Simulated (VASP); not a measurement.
# Gap of SnS, level by level, part 4 of 5

Aim: compute the gap of SnS from the cheapest level upwards and hold each value against experiment. LASPH is on for some levels and off for others; the table marks which. The start is a cell from a database of measured crystal structures.

VASP 6.6.1, plane waves and PAW; the level of theory is named at each step.

Still holding for the runs below: Spin-orbit coupling is off here; with elements this heavy it splits and shifts levels by tenths of an eV or more.

So far, least gap on mesh and path (eV): step 2 (bands, level LDA, k 2×4×3) 0.720; step 3 (bands, level PBEsol, k 2×4×3) 0.708; step 4 (bands, level PBE, k 2×4×3) 0.766; step 5 (bands, level TB-mBJ, k 2×4×3) 1.09; step 6 (bands, level AM05, k 2×4×3) 0.740.

### Step 8. Bands with HSE06, k 2×4×3

This step: HSE06; plane waves and PAW (Sn_d, S) (VASP 6.6.1).

HSE06 mixes in a quarter of exact exchange at short range, at far higher cost; in semiconductors this cures much of the gap error, while metals seldom gain.

File INCAR:

```
SYSTEM = SnS
PREC = Accurate
ENCUT = 400
EDIFF = 1E-06
NELM = 100
ISMEAR = 0
SIGMA = 0.02
LREAL = .FALSE.
ALGO = Normal
LHFCALC = .TRUE.
AEXX = 0.25
GGA = PE
HFSCREEN = 0.2
LASPH = .TRUE.
NBANDS = 49
PRECFOCK = Fast
LORBIT = 11
LWAVE = .FALSE.
LCHARG = .FALSE.
KPAR = 2
```

File POSCAR:

```
SnS
1.0
   11.2000000000      0.0000000000      0.0000000000
    0.0000000000      3.9870000000      0.0000000000
    0.0000000000      0.0000000000      4.3340000000
Sn S
4 4
Direct
    0.1194000000      0.2500000000      0.1198000000
    0.3806000000      0.7500000000      0.6198000000
    0.6194000000      0.2500000000      0.3802000000
    0.8806000000      0.7500000000      0.8802000000
    0.8508000000      0.2500000000      0.4793000000
    0.6492000000      0.7500000000      0.9793000000
    0.3508000000      0.2500000000      0.0207000000
    0.1492000000      0.7500000000      0.5207000000
```

File KPOINTS:

```
Automatic mesh
0
Gamma
2 4 3
0 0 0
```

File KPOINTS_OPT:

```
Line mode
6
Line-mode
Reciprocal
  0.00000000   0.00000000   0.00000000 GAMMA
  0.00000000   0.50000000   0.00000000 X

  0.00000000   0.50000000   0.00000000 X
  0.00000000   0.50000000   0.50000000 S

  0.00000000   0.50000000   0.50000000 S
  0.00000000   0.00000000   0.50000000 Y

  0.00000000   0.00000000   0.50000000 Y
  0.00000000   0.00000000   0.00000000 GAMMA

  0.00000000   0.00000000   0.00000000 GAMMA
  0.50000000   0.00000000   0.00000000 Z

  0.50000000   0.00000000   0.00000000 Z
  0.50000000   0.50000000   0.00000000 U

  0.50000000   0.50000000   0.00000000 U
  0.50000000   0.50000000   0.50000000 R

  0.50000000   0.50000000   0.50000000 R
  0.50000000   0.00000000   0.50000000 T

  0.50000000   0.00000000   0.50000000 T
  0.50000000   0.00000000   0.00000000 Z

  0.00000000   0.00000000   0.50000000 Y
  0.50000000   0.00000000   0.50000000 T

  0.50000000   0.50000000   0.00000000 U
  0.00000000   0.50000000   0.00000000 X

  0.00000000   0.50000000   0.50000000 S
  0.50000000   0.50000000   0.50000000 R
```

PAW data sets: Sn_d and S (PBE family, release 64).

The WAVECAR or CHGCAR of an earlier step is read.

Run with:

```
mpirun -np 8 vasp_std
```

Numbers of over 12 decimals in the logs are rounded to 6 here.

Output:

```text
[banner, memory and clock lines left out]
running    8 mpi-ranks, on    1 nodes
[...]
|                                                                             |
|           W    W    AA    RRRRR   N    N  II  N    N   GGGG   !!!           |
|           W    W   A  A   R    R  NN   N  II  NN   N  G    G  !!!           |
|           W    W  A    A  R    R  N N  N  II  N N  N  G       !!!           |
|           W WW W  AAAAAA  RRRRR   N  N N  II  N  N N  G  GGG   !            |
|           WW  WW  A    A  R   R   N   NN  II  N   NN  G    G                |
|           W    W  A    A  R    R  N    N  II  N    N   GGGG   !!!           |
|                                                                             |
|     For optimal performance we recommend to set                             |
|       NCORE = 2 up to number-of-cores-per-socket                            |
|     NCORE specifies how many cores store one orbital (NPAR=cpu/NCORE).      |
|     This setting can greatly improve the performance of VASP for DFT.       |
[...]
DAV:   8    -0.425310106909E+02    0.39101E-05   -0.65188E-06  1200   0.120E-02    0.528E-02
DAV:   9    -0.425310102567E+02    0.43417E-06   -0.18720E-06   992   0.791E-03
   1 F= -.42531010E+02 E0= -.42531010E+02  d E =-.774572E-28
 Start KPOINTS_OPT (optional k-point list driver)
k-point batch [1-12\72]
       N       E                     dE             ncg
DAV:   1     0.307754861195E+04   -0.15035E+05     1356
DAV:   2    -0.648308986649E+04   -0.95606E+04     1256
DAV:   3    -0.831331995196E+04   -0.18302E+04     1436
DAV:   4    -0.849009156088E+04   -0.17677E+03     1416
[...]
DAV:   8    -0.849788782838E+04   -0.43658E-03     1644
DAV:   9    -0.849788784309E+04   -0.14709E-04     1104
DAV:  10    -0.849788784369E+04   -0.59879E-06      900
[...]
k-point batch [61-72\72]
       N       E                     dE             ncg
DAV:   1     0.289687879596E+04   -0.22434E+05     1356
DAV:   2    -0.666766598386E+04   -0.95645E+04     1280
DAV:   3    -0.841078299548E+04   -0.17431E+04     1408
DAV:   4    -0.856341972974E+04   -0.15264E+03     1424
[...]
DAV:   8    -0.857043098296E+04   -0.39533E-03     1616
DAV:   9    -0.857043099230E+04   -0.93440E-05     1088
DAV:  10    -0.857043099275E+04   -0.45156E-06      840
```

Run time: 42 min. Hardware: 8 MPI ranks of AMD EPYC 9R45, shared host; peak memory 3.2 GiB.

From OUTCAR (step 8):

```text
 POSITION                                       TOTAL-FORCE (eV/Angst)
 -----------------------------------------------------------------------------------
      1.33728      0.99675      0.51921         0.068496     -0.000000      0.091600
      4.26272      2.99025      2.68621        -0.068496     -0.000000      0.091600
      6.93728      0.99675      1.64779         0.068496      0.000000     -0.091600
      9.86272      2.99025      3.81479        -0.068496      0.000000     -0.091600
      9.52896      0.99675      2.07729         0.027994      0.000000      0.101180
      7.27104      2.99025      4.24429        -0.027994      0.000000      0.101180
      3.92896      0.99675      0.08971         0.027994      0.000000     -0.101180
      1.67104      2.99025      2.25671        -0.027994      0.000000     -0.101180
 -----------------------------------------------------------------------------------
    total drift:                               -0.000103     -0.000014     -0.000024

  FREE ENERGIE OF THE ION-ELECTRON SYSTEM (eV)
  ---------------------------------------------------
  free  energy   TOTEN  =       -42.5310102567 eV

  energy  without entropy=      -42.5310102567  energy(sigma->0) =      -42.53101026

[... 1 part as in an earlier step ...]

[... 2 further parts left out ...]
[key lines of the parts left out:]
E-fermi :   6.0299
```

The k-mesh is coarse for exact exchange; levels may shift by about 0.1 eV on a finer one.

Electronic bands along the path, in eV, zero at the valence-band top; v1 is the highest filled band, c1 the lowest empty one:

```
    point     v4     v3     v2     v1    c1    c2    c3    c4
        Γ  -2.35  -1.41  -1.08  -0.72  1.33  3.42  3.49  3.62
        X  -1.19  -1.19  -1.14  -1.14  1.67  1.67  2.13  2.13
        S  -2.81  -2.81  -1.80  -1.80  3.35  3.35  3.54  3.54
        Y  -1.16  -1.16  -0.05  -0.05  1.92  1.92  2.42  2.42
        Γ  -2.35  -1.41  -1.08  -0.72  1.33  3.42  3.49  3.62
        Z  -2.59  -2.59  -0.84  -0.84  3.15  3.15  3.23  3.23
        U  -1.27  -1.27  -1.27  -1.27  2.08  2.08  2.08  2.08
        R  -2.01  -2.01  -2.01  -2.01  3.15  3.15  3.15  3.15
        T  -0.99  -0.99  -0.03  -0.03  1.87  1.87  2.39  2.39
        Z  -2.59  -2.59  -0.84  -0.84  3.15  3.15  3.23  3.23
jump to Y  -1.16  -1.16  -0.05  -0.05  1.92  1.92  2.42  2.42
        T  -0.99  -0.99  -0.03  -0.03  1.87  1.87  2.39  2.39
jump to U  -1.27  -1.27  -1.27  -1.27  2.08  2.08  2.08  2.08
        X  -1.19  -1.19  -1.14  -1.14  1.67  1.67  2.13  2.13
jump to S  -2.81  -2.81  -1.80  -1.80  3.35  3.35  3.54  3.54
        R  -2.01  -2.01  -2.01  -2.01  3.15  3.15  3.15  3.15
```

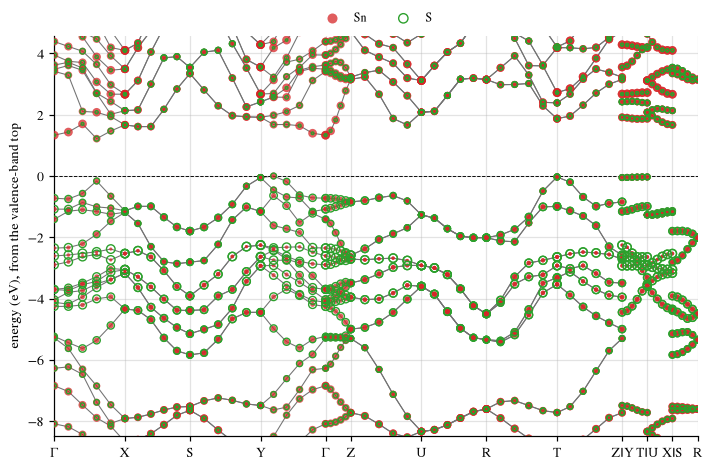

Electronic bands along the path; dots are coloured as in the legend, and their area grows with the weight.

The gap is 1.22 eV, indirect. Against LDA that is +0.50 eV; this run took 36 times the core time, on fewer points of the path.

### Step 9. Bands with B3LYP, k 2×4×3

This step: B3LYP; plane waves and PAW (Sn_d, S) (VASP 6.6.1).

B3LYP, with a fifth of exact exchange, was fitted to molecules.

INCAR, as its differences from that of step 8:

```diff
@@ -10,5 +10,7 @@
 LHFCALC = .TRUE.
-AEXX = 0.25
-GGA = PE
-HFSCREEN = 0.2
+AEXX = 0.2
+GGA = B3
+AGGAX = 0.72
+AGGAC = 0.81
+ALDAC = 0.19
 LASPH = .TRUE.
@@ -16,2 +18,3 @@
 PRECFOCK = Fast
+HFRCUT = -1
 LORBIT = 11
```

POSCAR is that of step 8.

KPOINTS is that of step 8.

KPOINTS_OPT is that of step 8.

Run with:

```
mpirun -np 8 vasp_std
```

Output:

```text
[banner, memory and clock lines left out]
running    8 mpi-ranks, on    1 nodes
[...]
[... a notice as in an earlier step ...]

 [... a notice as in an earlier step ...]

 LDA part: xc-table for (Slater(with rela. corr.)+VWN3), standard interpolation
 [... a notice as in an earlier step ...]

 found WAVECAR, reading the header
  number of bands has changed, file:    49 present:    52
  trying to continue reading WAVECAR, but it might fail
 POSCAR, INCAR and KPOINTS ok, starting setup
[...]
HFRCUT set to (new)   10.350435
 reading WAVECAR
 random initialization beyond band           49
 the WAVECAR file was read successfully
 initial charge from wavefunction
 entering main loop
       N       E                     dE             d eps       ncg     rms          rms(c)
DAV:   1    -0.401771387952E+02   -0.40177E+02   -0.87247E-01  1272   0.438E+00    0.852E-01
DAV:   2    -0.401874780927E+02   -0.10339E-01   -0.16793E-01  1320   0.219E+00    0.746E-01
[...]
DAV:  10    -0.401772002690E+02   -0.14467E-05   -0.12850E-06   800   0.522E-03    0.237E-02
DAV:  11    -0.401772008550E+02   -0.58593E-06   -0.43947E-07   752   0.391E-03
   1 F= -.40177201E+02 E0= -.40177201E+02  d E =-.122440E-31
 Start KPOINTS_OPT (optional k-point list driver)
k-point batch [1-12\72]
       N       E                     dE             ncg
DAV:   1     0.332392902842E+04   -0.14789E+05     1376
DAV:   2    -0.625777352612E+04   -0.95817E+04     1248
DAV:   3    -0.809015176829E+04   -0.18324E+04     1408
DAV:   4    -0.825590868909E+04   -0.16576E+03     1428
[...]
DAV:   8    -0.826308121317E+04   -0.37109E-03     1704
DAV:   9    -0.826308121958E+04   -0.64087E-05     1136
DAV:  10    -0.826308121991E+04   -0.32630E-06      896
[...]
k-point batch [61-72\72]
       N       E                     dE             ncg
DAV:   1     0.316013683491E+04   -0.22170E+05     1360
DAV:   2    -0.641419580647E+04   -0.95743E+04     1264
DAV:   3    -0.817646165275E+04   -0.17623E+04     1412
DAV:   4    -0.832699043887E+04   -0.15053E+03     1428
[...]
DAV:   8    -0.833346267529E+04   -0.38309E-03     1680
DAV:   9    -0.833346268784E+04   -0.12550E-04     1072
DAV:  10    -0.833346268825E+04   -0.40391E-06      840
```

Wall time 43 min (8 MPI ranks); peak memory 2.5 GiB.

From OUTCAR (step 9):

```text
 POSITION                                       TOTAL-FORCE (eV/Angst)
 -----------------------------------------------------------------------------------
      1.33728      0.99675      0.51921         0.011362     -0.000000      0.048935
      4.26272      2.99025      2.68621        -0.011362     -0.000000      0.048935
      6.93728      0.99675      1.64779         0.011362      0.000000     -0.048935
      9.86272      2.99025      3.81479        -0.011362     -0.000000     -0.048935
      9.52896      0.99675      2.07729         0.082783     -0.000000      0.036394
      7.27104      2.99025      4.24429        -0.082783      0.000000      0.036394
      3.92896      0.99675      0.08971         0.082783     -0.000000     -0.036394
      1.67104      2.99025      2.25671        -0.082783     -0.000000     -0.036394
 -----------------------------------------------------------------------------------
    total drift:                               -0.000030      0.000001      0.000015

  FREE ENERGIE OF THE ION-ELECTRON SYSTEM (eV)
  ---------------------------------------------------
  free  energy   TOTEN  =       -40.1772008550 eV

  energy  without entropy=      -40.1772008550  energy(sigma->0) =      -40.17720085

[... 2 parts as in an earlier step ...]

[... 1 further part left out ...]
[key lines of the parts left out:]
E-fermi :   5.9558
```

The k-mesh is coarse for unscreened exact exchange, which converges slowly with it.

The electronic bands at the labelled points (eV, zero at the valence-band top; v1 is the highest filled band, c1 the lowest empty one):

```
    point     v4     v3     v2     v1    c1    c2    c3    c4
        Γ  -2.27  -1.40  -1.07  -0.74  1.84  4.09  4.10  4.13
        X  -1.16  -1.16  -1.15  -1.15  2.26  2.26  2.60  2.60
        S  -2.74  -2.74  -1.72  -1.72  3.81  3.81  4.02  4.02
        Y  -1.04  -1.04  -0.01  -0.01  2.32  2.32  2.85  2.85
        Γ  -2.27  -1.40  -1.07  -0.74  1.84  4.09  4.10  4.13
        Z  -2.49  -2.49  -0.84  -0.84  3.67  3.67  3.82  3.82
        U  -1.27  -1.27  -1.27  -1.27  2.61  2.61  2.61  2.61
        R  -1.95  -1.95  -1.95  -1.95  3.68  3.68  3.68  3.68
        T  -0.88  -0.88   0.00   0.00  2.29  2.29  2.87  2.87
        Z  -2.49  -2.49  -0.84  -0.84  3.67  3.67  3.82  3.82
jump to Y  -1.04  -1.04  -0.01  -0.01  2.32  2.32  2.85  2.85
        T  -0.88  -0.88   0.00   0.00  2.29  2.29  2.87  2.87
jump to U  -1.27  -1.27  -1.27  -1.27  2.61  2.61  2.61  2.61
        X  -1.16  -1.16  -1.15  -1.15  2.26  2.26  2.60  2.60
jump to S  -2.74  -2.74  -1.72  -1.72  3.81  3.81  4.02  4.02
        R  -1.95  -1.95  -1.95  -1.95  3.68  3.68  3.68  3.68
```

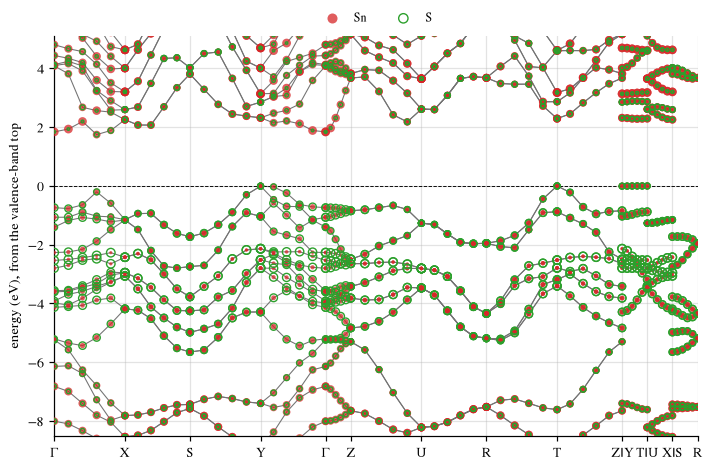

Electronic bands along the path; dots are coloured as in the legend, and their area grows with the weight.

The gap is 1.75 eV, indirect. Against LDA that is +1.03 eV; this run took 37 times the core time, on fewer points of the path.

### Step 10. Dielectric constant for the exchange share

This step: PBE; plane waves and PAW (Sn_d, S) (VASP 6.6.1).

A dielectric-dependent hybrid needs the dielectric constant, which this PBE response run is meant to supply.

File INCAR:

```
SYSTEM = SnS
PREC = Accurate
ENCUT = 400
EDIFF = 1E-08
NELM = 100
ISMEAR = 0
SIGMA = 0.01
LREAL = .FALSE.
ALGO = Normal
GGA = PE
NBANDS = 49
LORBIT = 11
LWAVE = .FALSE.
LCHARG = .FALSE.
KPAR = 8
LEPSILON = .TRUE.
```

POSCAR is that of step 9.

File KPOINTS:

```
Automatic mesh
0
Gamma
4 10 10
0 0 0
```

Run with:

```
mpirun -np 8 vasp_std
```

Output:

```text
[banner, memory and clock lines left out]
running    8 mpi-ranks, on    1 nodes
[...]
[... a notice as in an earlier step ...]

 LDA part: xc-table for (Slater+PW92), standard interpolation
 POSCAR, INCAR and KPOINTS ok, starting setup
[...]
entering main loop
       N       E                     dE             d eps       ncg     rms          rms(c)
DAV:   1     0.821715457779E+03    0.82172E+03   -0.32208E+04 11388   0.188E+03
DAV:   2     0.107165693299E+03   -0.71455E+03   -0.69173E+03 10656   0.556E+02
DAV:   3    -0.273293599817E+02   -0.13450E+03   -0.12859E+03 12839   0.197E+02
DAV:   4    -0.363313497859E+02   -0.90020E+01   -0.88744E+01 12478   0.529E+01
[...]
DAV:  17    -0.353943609111E+02    0.22488E-07   -0.30610E-09  7042   0.398E-04    0.179E-04
DAV:  18    -0.353943609008E+02    0.10332E-07   -0.20327E-09  6555   0.259E-04    0.433E-05
DAV:  19    -0.353943609007E+02    0.12187E-09   -0.64929E-10  6422   0.203E-04
   1 F= -.35394361E+02 E0= -.35394361E+02  d E =-.945577E-13
 Linear response reoptimize wavefunctions to high precision
DAV:   1    -0.353943609034E+02   -0.27758E-08   -0.19103E-10  6316   0.986E-05
DAV:   2    -0.353943609034E+02    0.47294E-10   -0.89344E-11  6221   0.676E-05
 Linear response G [H, r] |phi>, progress :
  Direction:   1
       N       E                     dE             d eps       ncg     rms
RMM:   1    -0.124570983978E+03   -0.12457E+03    0.32256E+03 11265   0.376E+02
 LRF_COMMUTATOR internal error: the vector H(1)-e(1) S(1) |phi(0)> is not orthog
 onal to |phi(0)> (-1.068514270627097E-004,-7.320533068622126E-015)
 LRF_COMMUTATOR internal error: the vector H(1)-e(1) S(1) |phi(0)> is not orthog
 onal to |phi(0)> (1.068514279461419E-004,3.617245392106838E-014)
 LRF_COMMUTATOR internal error: the vector H(1)-e(1) S(1) |phi(0)> is not orthog
 onal to |phi(0)> (-1.058921818682668E-004,-2.076117056049043E-014)
 LRF_COMMUTATOR internal error: the vector H(1)-e(1) S(1) |phi(0)> is not orthog
 onal to |phi(0)> (1.058921818912067E-004,-8.229528170033973E-015)
RMM:   2    -0.242746218450E+03   -0.11818E+03   -0.26187E+02 21148   0.526E+01
 LRF_COMMUTATOR internal error: the vector H(1)-e(1) S(1) |phi(0)> is not orthog
 onal to |phi(0)> (-1.068514270658460E-004,-8.902600878712974E-015)
 LRF_COMMUTATOR internal error: the vector H(1)-e(1) S(1) |phi(0)> is not orthog
 onal to |phi(0)> (1.068514279707611E-004,-1.296879270640261E-014)
 LRF_COMMUTATOR internal error: the vector H(1)-e(1) S(1) |phi(0)> is not orthog
 onal to |phi(0)> (-1.058921818766489E-004,-3.654541946840340E-014)
 LRF_COMMUTATOR internal error: the vector H(1)-e(1) S(1) |phi(0)> is not orthog
 onal to |phi(0)> (1.058921818899716E-004,-1.805847138491856E-014)
RMM:   3    -0.245779440259E+03   -0.30332E+01   -0.97629E+00 20073   0.155E+01
[...]
RMM:   2    -0.791734469431E+01   -0.65842E+01   -0.21171E+00 20541   0.303E+00
RMM:   3    -0.797289834381E+01   -0.55554E-01   -0.12007E-01 20490   0.738E-01
RMM:   4    -0.797608251949E+01   -0.31842E-02   -0.14517E-02 20826   0.223E-01
[...]
RMM:  13    -0.797656750070E+01    0.52921E-08    0.35546E-06 16818   0.807E-04
RMM:  14    -0.797656754977E+01   -0.49063E-07   -0.18913E-05 16653   0.795E-04
RMM:  15    -0.797656745639E+01    0.93380E-07    0.22211E-06 16598   0.785E-04
 change of polarisation eV/A/(eV/A) component  1 :    15.953    -0.079    -0.361
 dielectric tensor                  component  1 :    15.916    -0.074    -0.338
 Linear response to external field (no local field effect), progress :
  Direction:   2
       N       E                     dE             d eps       ncg     rms          rms(c)
RMM:   1    -0.225408306810E+01   -0.22541E+01    0.93603E+00 12989   0.122E+01
RMM:   2    -0.878763705202E+01   -0.65336E+01   -0.14250E+00 20239   0.303E+00
RMM:   3    -0.884251163702E+01   -0.54875E-01   -0.91867E-02 20335   0.729E-01
RMM:   4    -0.884532467260E+01   -0.28130E-02   -0.13449E-02 20679   0.219E-01
[...]
RMM:  13    -0.884576941950E+01   -0.38966E-06    0.11021E-06 17014   0.904E-04
RMM:  14    -0.884576920352E+01    0.21598E-06   -0.95315E-06 16639   0.895E-04
RMM:  15    -0.884576939524E+01   -0.19171E-06    0.57850E-06 16661   0.882E-04
 change of polarisation eV/A/(eV/A) component  2 :    -0.079    17.692     5.184
 dielectric tensor                  component  2 :    -0.074    17.542     4.847
 Linear response to external field (no local field effect), progress :
  Direction:   3
       N       E                     dE             d eps       ncg     rms          rms(c)
RMM:   1    -0.132486538497E+01   -0.13249E+01    0.17057E+01 12815   0.126E+01
RMM:   2    -0.763921616275E+01   -0.63144E+01   -0.17533E+00 20351   0.306E+00
RMM:   3    -0.768823221480E+01   -0.49016E-01   -0.93527E-02 20291   0.764E-01
RMM:   4    -0.769088606418E+01   -0.26538E-02   -0.13712E-02 20598   0.243E-01
[...]
RMM:  13    -0.769150070182E+01    0.41051E-07   -0.48527E-06 16862   0.854E-04
RMM:  14    -0.769150080219E+01   -0.10037E-06   -0.51725E-06 16614   0.839E-04
RMM:  15    -0.769150062303E+01    0.17916E-06   -0.54235E-06 16660   0.833E-04
 change of polarisation eV/A/(eV/A) component  3 :    -0.361     5.184    15.383
 dielectric tensor                  component  3 :    -0.338     4.847    15.383
 Linear response to external field, progress :
  Direction:   1
       N       E                     dE             d eps       ncg     rms          rms(c)
RMM:   1    -0.133313031602E+01   -0.13331E+01    0.17587E+01 12858   0.125E+01
RMM:   2    -0.791716732602E+01   -0.65840E+01   -0.21154E+00 20530   0.303E+00    0.449E+00
RMM:   3    -0.766539789274E+01    0.25177E+00   -0.50304E-01 20331   0.225E+00    0.230E+00
RMM:   4    -0.784829980758E+01   -0.18290E+00   -0.40051E-01 20518   0.214E+00    0.704E-01
RMM:   5    -0.794966516072E+01   -0.10137E+00   -0.25169E-02 20443   0.643E-01    0.263E-01
RMM:   6    -0.799270571855E+01   -0.43041E-01   -0.37091E-03 18601   0.229E-01    0.101E-01
RMM:   7    -0.800277586955E+01   -0.10070E-01    0.53222E-04 19047   0.130E-01    0.342E-02
RMM:   8    -0.800316314783E+01   -0.38728E-03   -0.79666E-04 21084   0.475E-02    0.239E-02
RMM:   9    -0.800539577888E+01   -0.22326E-02   -0.18495E-04 21154   0.205E-02    0.800E-03
```

Wall time 11 min (8 MPI ranks).

The run was cut off at its time limit.

More ranks or a longer limit would be the way on.

(Continued in part 5 of 5.)

[Lines on the potential files, build, host, timing and source positions are cut from VASP's logs without a mark.]

[Logs are printed without paths, hosts, clocks, repeated set-up lines and the standing remarks that a program may print on its own settings, such as how far it seeks lower states.]

[Hosts, paths, dates, database ids (printed as entryN), source tags and the programs' standing remarks are cut or masked in the printed files.]

[A measured line is paired with the nearest computed mode of its activity, which favours agreement.]

[In band tables of VASP the shares of atoms and orbitals are scaled to a sum of 1 inside the atoms' spheres.]
